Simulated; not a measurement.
Geometry relaxation, with input and output: SiH4S

SiH4S, computed with RKS PBE0-D4/def2-TZVP.

Figures and captions count atoms from 1; the log counts them from 0 in places.

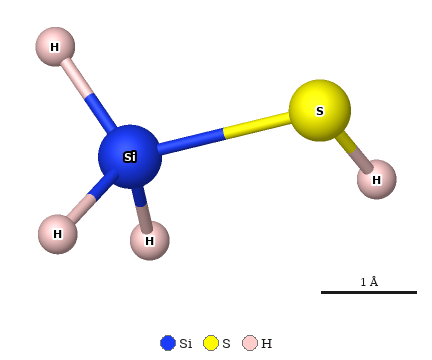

The structure as given in the input (ball-and-stick view, seen at a tilt). Bond lengths as drawn: H–S 1.34 Å, H–Si 1.48 to 1.50 Å and S–Si 2.14 Å.

Input:
```yaml
crystal:
  periodic: [false, false, false]
  atoms:
    - {symbol: Si, position_ang: [-1.496438, -0.767512, -0.339366]}
    - {symbol: S, position_ang: [-0.496441, -1.486168, 1.415873]}
    - {symbol: H, position_ang: [-1.000002, -1.355924, -1.607264]}
    - {symbol: H, position_ang: [-2.893276, -1.278858, -0.173982]}
    - {symbol: H, position_ang: [-1.617029, 0.709170, -0.421375]}
    - {symbol: H, position_ang: [-1.579429, -2.086724, 1.934881]}
basis:
  gaussian: {orbitals: def2-TZVP}
hamiltonian: {xc: pbe0, dispersion: d4}
relax: {f_tol: 0.005, max_steps: 200}
```

Run on 8 threads of AMD EPYC, 31 GiB of memory available, shared host.

Launch command:
```bash
dft run in.yaml --threads 8 --pin off --events-out ev --progress --plain --max-ram 19148MiB
```

What the program printed:
```
Functional definition: PBE0
  name "PBE0"
  cite "Adamo & Barone, J. Chem. Phys. 110, 6158 (1999) doi:10.1063/1.478522"
  cite "Perdew, Burke & Ernzerhof, Phys. Rev. Lett. 77, 3865 (1996) doi:10.1103/PhysRevLett.77.3865"
  parent pbe
  parameter a = 0.25
  parameter kappa = 0.804
  parameter beta = 0.06672455060314922
  exchange = (1 - a)*pbe_x(kappa = kappa, mu = beta*pi^2/3) + a*exact_x
  correlation = pbe_c(beta = beta)
715 factors; their error is unknown
mean field evaluation 1: about -18771.4170 eV, gradient 1.3e1 eV
mean field evaluation 2: about -18771.7262 eV, gradient 9.5e0 eV
mean field evaluation 4: about -18771.9209 eV, gradient 3.4e-1 eV
mean field evaluation 8: about -18771.9785 eV, gradient 1.1e-1 eV
mean field -18771.97847624 eV, -689.8574848978 hartree, gradient 3.1e-5 eV, S^2 0.000000; 0 other end points of the search recorded, 0 dependent functions left out
the calculation of the forces begins
reference -18771.97850274 eV, -689.8574858718 hartree; 17, 17 occupied and 81, 81 virtual orbitals, 715 factors
relax step   1: F+E_penalty+E_count = -18772.05922107 eV  Δ(F+E_penalty+E_count) = +0.000e0 eV  max|allowed force component| = 1.038e0 eV/Å  Δτ_max = 0.0000 Å  (23 SCF iters, accepted)
these checks for a lower state are left out or cut short: starts, cluster_reference, orbital_swaps, neighbouring_geometries, increment
715 factors; their error is unknown
mean field evaluation 16: about -18771.8772 eV, gradient 5.4e0 eV
mean field -18772.00071736 eV, -689.8583022437 hartree, gradient 6.1e-6 eV, S^2 0.000000; 0 other end points of the search recorded, 0 dependent functions left out
[... from here on the field's lines of each further geometry are left out, up to the last ...]
relax step   2: F+E_penalty+E_count = -18772.08176974 eV  Δ(F+E_penalty+E_count) = -2.255e-2 eV  max|allowed force component| = 4.780e-1 eV/Å  Δτ_max = 0.1190 Å  (26 SCF iters, accepted)
relax step   3: F+E_penalty+E_count = -18772.12504861 eV  Δ(F+E_penalty+E_count) = -4.328e-2 eV  max|allowed force component| = 1.444e-1 eV/Å  Δτ_max = 0.1050 Å  (25 SCF iters, accepted)
relax step   4: F+E_penalty+E_count = -18772.12560889 eV  Δ(F+E_penalty+E_count) = -5.603e-4 eV  max|allowed force component| = 1.005e-1 eV/Å  Δτ_max = 0.0022 Å  (21 SCF iters, accepted)
relax step   5: F+E_penalty+E_count = -18772.12643402 eV  Δ(F+E_penalty+E_count) = -8.251e-4 eV  max|allowed force component| = 1.134e-2 eV/Å  Δτ_max = 0.0308 Å  (25 SCF iters, accepted)
relax step   6: F+E_penalty+E_count = -18772.12814663 eV  Δ(F+E_penalty+E_count) = -1.713e-3 eV  max|allowed force component| = 3.862e-1 eV/Å  Δτ_max = 0.1494 Å  (26 SCF iters, accepted)
relax step   7: F+E_penalty+E_count = -18772.15116834 eV  Δ(F+E_penalty+E_count) = -2.302e-2 eV  max|allowed force component| = 1.105e-1 eV/Å  Δτ_max = 0.2000 Å  (30 SCF iters, accepted)
relax step   8: F+E_penalty+E_count = -18772.16436873 eV  Δ(F+E_penalty+E_count) = -1.320e-2 eV  max|allowed force component| = 2.803e-2 eV/Å  Δτ_max = 0.1892 Å  (25 SCF iters, accepted)
relax step   9: F+E_penalty+E_count = -18772.14259048 eV  Δ(F+E_penalty+E_count) = +2.178e-2 eV  max|allowed force component| = 5.713e-1 eV/Å  Δτ_max = 0.1321 Å  (26 SCF iters, rejected (line search))
relax step  10: F+E_penalty+E_count = -18772.16604464 eV  Δ(F+E_penalty+E_count) = -1.676e-3 eV  max|allowed force component| = 5.126e-3 eV/Å  Δτ_max = 0.0633 Å  (26 SCF iters, accepted)
relax step  11: F+E_penalty+E_count = -18772.16565052 eV  Δ(F+E_penalty+E_count) = +3.941e-4 eV  max|allowed force component| = 1.014e-1 eV/Å  Δτ_max = 0.0543 Å  (26 SCF iters, rejected (line search))
relax step  12: F+E_penalty+E_count = -18772.16624318 eV  Δ(F+E_penalty+E_count) = -1.985e-4 eV  max|allowed force component| = 1.817e-3 eV/Å  Δτ_max = 0.0219 Å  (25 SCF iters, accepted)
the calculation of the forces begins
reference -18772.08547290 eV, -689.8614169527 hartree; 17, 17 occupied and 81, 81 virtual orbitals, 715 factors
relax step  13: F+E_penalty+E_count = -18772.16626936 eV  Δ(F+E_penalty+E_count) = -2.617e-5 eV  max|allowed force component| = 3.381e-3 eV/Å  Δτ_max = 0.0116 Å  (26 SCF iters, accepted)
```

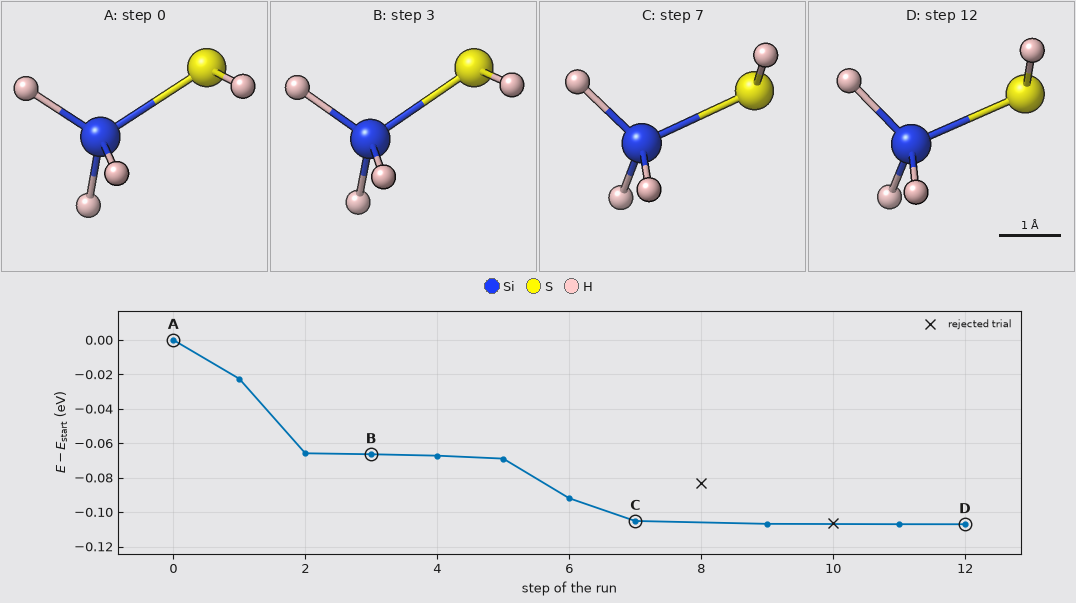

Frames of the relaxation (ball-and-stick view, seen at an oblique angle) above the curves, on which the letters mark them (the first geometry is step 0 here and step 1 in the log).

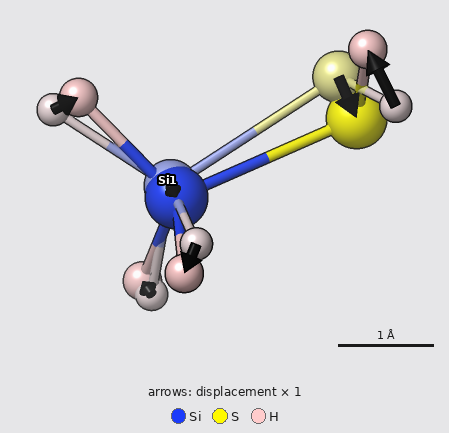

Start (faint) and end (solid) with the displacements as black arrows, at true length (ball-and-stick view, seen at an oblique angle). The two geometries are laid on each other by the best rigid fit. H6 moves most after the best rigid fit: 0.67 Å. Largest moves by element: H 0.67 Å, S 0.48 Å, Si 0.17 Å. Among the contacts that change: Si1–H4 1.497 → 1.485 Å, Si1–S2 2.144 → 2.137 Å. Among the angles that change: S2–Si1–H3 114.2° → 104.9°, S2–Si1–H4 103.3° → 111.6°, H3–Si1–H4 105.7° → 110.0°. The energy falls by 0.107 eV in 12 geometry steps. Largest force component: 1 eV/Å at the start, 0.0034 eV/Å at the end. The line search rejected the trial steps at points 8, 10 (counted from 0) and went back. (Atoms are counted from 1 in the order of the input.)

```
715 factors; their error is unknown
mean field -18772.08544615 eV, -689.8614159694 hartree, gradient 1.8e-5 eV, S^2 0.000000; 1 other end points of the search recorded, 0 dependent functions left out
the calculation of the forces begins
reference -18772.08547290 eV, -689.8614169527 hartree; 17, 17 occupied and 81, 81 virtual orbitals, 715 factors
Total energy: -18772.16629611 eV, -689.8643871508 hartree
Atom 0 at    -1.617857    -0.884296    -0.357068 Å, force    -0.000045     0.000160    -0.000260 eV/Å
Atom 1 at    -0.555184    -1.898219     1.195378 Å, force    -0.002665     0.001341     0.003381 eV/Å
Atom 2 at    -0.862428    -1.186007    -1.596243 Å, force    -0.000283     0.000118    -0.000279 eV/Å
Atom 3 at    -3.011825    -1.381059    -0.479789 Å, force     0.000374     0.000182    -0.000071 eV/Å
Atom 4 at    -1.651370     0.582561    -0.128615 Å, force    -0.000020    -0.000418    -0.000039 eV/Å
Atom 5 at    -1.383952    -1.498997     2.175103 Å, force     0.002638    -0.001383    -0.002734 eV/Å
Dipole moment:    -0.180182     0.121259     0.020142 e Å
```

Trajectory as extended XYZ (Å, eV, eV/Å), 13 frames, from step=1 to step=13:
```
6
Properties=species:S:1:pos:R:3:forces:R:3 step=1 energy=-18772.05922
Si   -1.4964   -0.7675   -0.3394   -1.0381  -0.4023   0.1621
S    -0.4964   -1.4862    1.4159    0.3275   0.1015  -0.0035
H    -1.0000   -1.3559   -1.6073    0.2857   0.1299   0.0620
H    -2.8933   -1.2789   -0.1740    0.1234   0.0860  -0.0855
H    -1.6170    0.7092   -0.4214    0.3229   0.0094   0.0037
H    -1.5794   -2.0867    1.9349   -0.0214   0.0753  -0.1387
6
Properties=species:S:1:pos:R:3:forces:R:3 step=2 energy=-18772.08177
Si   -1.5968   -0.8175   -0.3072    0.4670   0.2847  -0.2521
S    -0.4349   -1.4534    1.3890   -0.4780  -0.0702  -0.1235
H    -0.9408   -1.3468   -1.5398   -0.1976   0.0337   0.0638
H    -3.0063   -1.2953   -0.2074    0.1865   0.0201   0.0603
H    -1.5440    0.6737   -0.3733   -0.1454  -0.1533  -0.0401
H    -1.5598   -2.0267    1.8474    0.1676  -0.1150   0.2914
6
Properties=species:S:1:pos:R:3:forces:R:3 step=3 energy=-18772.12505
Si   -1.5725   -0.7970   -0.3307   -0.0674  -0.0074  -0.0110
S    -0.4737   -1.4659    1.3898   -0.1444  -0.0588   0.0252
H    -0.9565   -1.3357   -1.5720   -0.0162   0.0219   0.0466
H    -2.9757   -1.2822   -0.2149    0.1005   0.0325  -0.0064
H    -1.5613    0.6883   -0.4032    0.0040  -0.0568   0.0016
H    -1.5429   -2.0736    1.9398    0.1236   0.0685  -0.0560
6
Properties=species:S:1:pos:R:3:forces:R:3 step=4 energy=-18772.12561
Si   -1.5736   -0.7973   -0.3311   -0.0420  -0.0032  -0.0054
S    -0.4752   -1.4662    1.3883   -0.1005  -0.0481   0.0271
H    -0.9564   -1.3348   -1.5710   -0.0108   0.0130   0.0280
H    -2.9747   -1.2818   -0.2155    0.0623   0.0204  -0.0057
H    -1.5609    0.6869   -0.4028    0.0004  -0.0346  -0.0001
H    -1.5418   -2.0728    1.9408    0.0906   0.0526  -0.0439
6
Properties=species:S:1:pos:R:3:forces:R:3 step=5 energy=-18772.12643
Si   -1.5743   -0.8007   -0.3328    0.0012  -0.0006   0.0067
S    -0.4723   -1.4879    1.3759    0.0019  -0.0078  -0.0113
H    -0.9541   -1.3249   -1.5747    0.0046   0.0012   0.0031
H    -2.9705   -1.2889   -0.2222   -0.0001  -0.0011  -0.0007
H    -1.5656    0.6822   -0.3925   -0.0043   0.0006  -0.0005
H    -1.5459   -2.0459    1.9551   -0.0032   0.0076   0.0027
6
Properties=species:S:1:pos:R:3:forces:R:3 step=6 energy=-18772.12815
Si   -1.5745   -0.8179   -0.3419    0.1627   0.0141   0.0646
S    -0.4540   -1.5915    1.3178   -0.3862  -0.1326   0.1841
H    -0.9417   -1.2782   -1.5983    0.0458  -0.0251  -0.0376
H    -2.9544   -1.3254   -0.2528   -0.1823  -0.0634  -0.0028
H    -1.5885    0.6628   -0.3406   -0.0203   0.0731   0.0069
H    -1.5694   -1.9158    2.0246    0.3803   0.1339  -0.2152
6
Properties=species:S:1:pos:R:3:forces:R:3 step=7 energy=-18772.15117
Si   -1.5865   -0.8425   -0.3501   -0.0045  -0.0326   0.0655
S    -0.4743   -1.7337    1.2506   -0.1105  -0.0065   0.0083
H    -0.9004   -1.2359   -1.6030    0.0019   0.0027  -0.0158
H    -2.9792   -1.3595   -0.3247    0.0290   0.0093  -0.0392
H    -1.6183    0.6393   -0.2580   -0.0103   0.0000   0.0070
H    -1.5238   -1.7338    2.0939    0.0943   0.0271  -0.0259
6
Properties=species:S:1:pos:R:3:forces:R:3 step=8 energy=-18772.16437
Si   -1.6062   -0.8697   -0.3540    0.0047  -0.0074   0.0016
S    -0.5220   -1.8469    1.2089   -0.0280   0.0041  -0.0059
H    -0.8754   -1.2017   -1.6006    0.0016   0.0029   0.0064
H    -3.0001   -1.3755   -0.4260   -0.0001  -0.0007  -0.0099
H    -1.6407    0.6044   -0.1743   -0.0011  -0.0071   0.0087
H    -1.4381   -1.5766    2.1548    0.0230   0.0082  -0.0010
6
Properties=species:S:1:pos:R:3:forces:R:3 step=9 energy=-18772.14259 accepted=F
Si   -1.6174   -0.8803   -0.3657   -0.3356   0.2091  -0.1457
S    -0.6109   -1.9057    1.1656    0.5713  -0.4016   0.4411
H    -0.8493   -1.1787   -1.5918    0.0384  -0.0268  -0.0756
H    -2.9987   -1.3965   -0.4755   -0.1431   0.0526  -0.1283
H    -1.6519    0.5800   -0.1236   -0.0172   0.0879  -0.0272
H    -1.3544   -1.4847    2.1997   -0.1139   0.0789  -0.0643
6
Properties=species:S:1:pos:R:3:forces:R:3 step=10 energy=-18772.16605
Si   -1.6142   -0.8790   -0.3562    0.0013  -0.0021   0.0008
S    -0.5434   -1.8804    1.1990   -0.0028  -0.0029  -0.0016
H    -0.8664   -1.1918   -1.5974   -0.0002   0.0015   0.0009
H    -3.0082   -1.3791   -0.4616   -0.0009  -0.0002  -0.0040
H    -1.6478    0.5905   -0.1448   -0.0010  -0.0015   0.0026
H    -1.4026   -1.5263    2.1697    0.0036   0.0051   0.0013
6
Properties=species:S:1:pos:R:3:forces:R:3 step=11 energy=-18772.16565 accepted=F
Si   -1.6154   -0.8876   -0.3545   -0.1014   0.0399  -0.0395
S    -0.5658   -1.9145    1.1942    0.0345   0.0020   0.0302
H    -0.8623   -1.1792   -1.5955    0.0311  -0.0173  -0.0159
H    -3.0103   -1.3824   -0.4889    0.0166   0.0043   0.0064
H    -1.6572    0.5802   -0.1256    0.0227  -0.0238   0.0224
H    -1.3717   -1.4826    2.1791   -0.0035  -0.0051  -0.0036
6
Properties=species:S:1:pos:R:3:forces:R:3 step=12 energy=-18772.16624
Si   -1.6166   -0.8825   -0.3567   -0.0002  -0.0004   0.0000
S    -0.5511   -1.8921    1.1966   -0.0008  -0.0011  -0.0003
H    -0.8639   -1.1880   -1.5966    0.0003   0.0004   0.0001
H    -3.0106   -1.3803   -0.4736   -0.0002  -0.0001  -0.0012
H    -1.6501    0.5853   -0.1343   -0.0003  -0.0006   0.0010
H    -1.3904   -1.5085    2.1734    0.0012   0.0018   0.0003
6
Properties=species:S:1:pos:R:3:forces:R:3 step=13 energy=-18772.16627
Si   -1.6179   -0.8843   -0.3571    0.0000   0.0002  -0.0003
S    -0.5552   -1.8982    1.1954   -0.0027   0.0013   0.0034
H    -0.8624   -1.1860   -1.5962   -0.0003   0.0001  -0.0003
H    -3.0118   -1.3811   -0.4798    0.0004   0.0002  -0.0001
H    -1.6514    0.5826   -0.1286    0.0000  -0.0004   0.0000
H    -1.3840   -1.4990    2.1751    0.0026  -0.0014  -0.0027
```

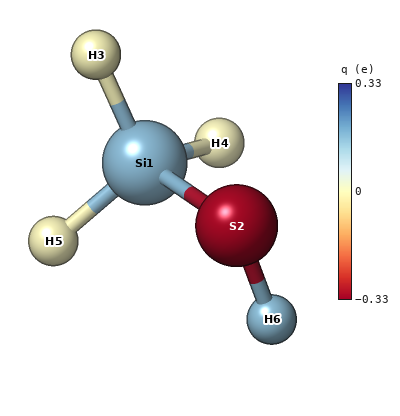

Mulliken charges, as the colour of each atom (ball-and-stick view, seen at a tilt; atoms are numbered from 1 in the order of the input; Mulliken charges depend strongly on the basis). By element: Si +0.18, S −0.32 and H −0.01 to +0.17 e.

Summary:

```json
{"quantity": "outcome", "value": "converged"}
{"quantity": "total energy", "value": "−18772.1663 eV"}
{"quantity": "mean-field energy", "value": "−18772.0855 eV"}
{"quantity": "dispersion energy", "value": "−0.0808 eV"}
{"quantity": "SCF solution under orbital rotations", "value": "stable"}
{"quantity": "largest force (length of the vector) at the end", "value": "0.005 eV/Å"}
{"quantity": "dipole moment", "value": "1.05 D"}
{"quantity": "wall time", "value": "5.5 s (CPU time 30 s)"}
{"quantity": "peak memory", "value": "0.6 GiB"}
```
